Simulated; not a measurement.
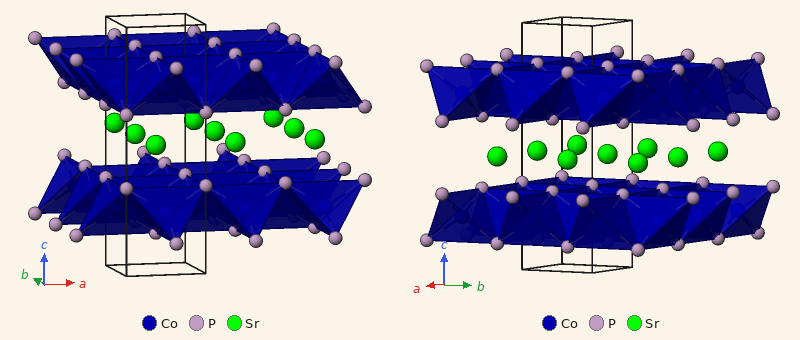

Polyhedra are drawn about Co (bonds: Co–P below 2.5 Å); other atoms are plain spheres. Two views of the same piece.

SrCo₂P₂ (space group I4/mmm, No. 139). Coordinates: a calculation's input that goes back to an entry of the Crystallography Open Database (an earlier step may have relaxed or displaced it).

Sharing among the drawn polyhedra:

| site | polyhedron | corner-sharing neighbours | edge-sharing | face-sharing | bond (Å) |
| --- | --- | --- | --- | --- | --- |
| Co | CoP4 tetrahedron | 4 | 4 | 0 | 2.24 |

They form layers of corner- and edge-sharing tetrahedra parallel to (001). Their corner atoms also have Sr as close neighbours (those links are not drawn).

Cost: the calculation behind this (5 atoms in its input) lasted 1.7 s of wall time on 2 threads (processor not recorded). The program was a development build.
